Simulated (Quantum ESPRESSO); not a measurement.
# Structure of In₂Au

In₂Au in the cubic space group Fm3̄m, a = 6.505 Å. Cell and atoms were relaxed with PBEsol in Quantum ESPRESSO.

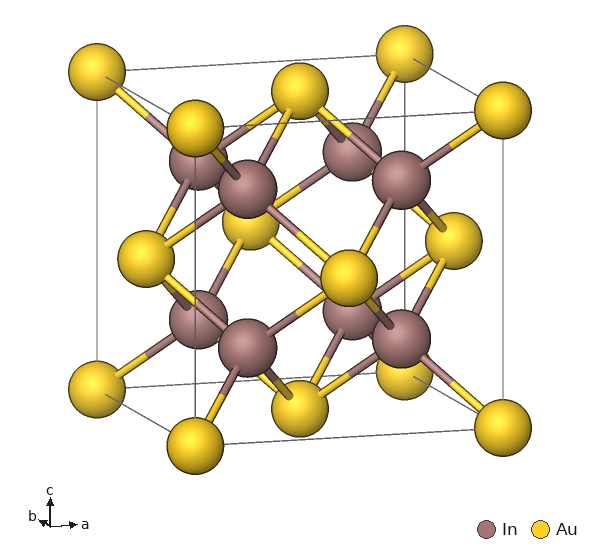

The picture shows more atoms than one cell owns: a corner is shared by eight cells, an edge by four and a face by two. That gives:

| element | place | drawn | share of each | atoms |
| --- | --- | --- | --- | --- |
| In | inside | 8 | 1 | 8 |
| Au | at a corner | 8 | 1/8 | 1 |
| Au | on a face | 6 | 1/2 | 3 |

So the cell holds 8 In and 4 Au, which is four formula units of In₂Au.

Its volume is 275.27 Å³ and the atoms in it weigh 1706.41 u, so the density is 1706.41 × 1.6605 / 275.27 = 10.29 g/cm³.

Cost of the run (Quantum ESPRESSO's pw.x, cell relaxation, PBEsol, In2Au, 3 atoms, k-mesh 8×8×8, cutoff 612.3 eV): 52 s of wall time on 4 MPI ranks of Arm Neoverse V1, shared host.

[This study's Quantum ESPRESSO runs used version 7.5.]
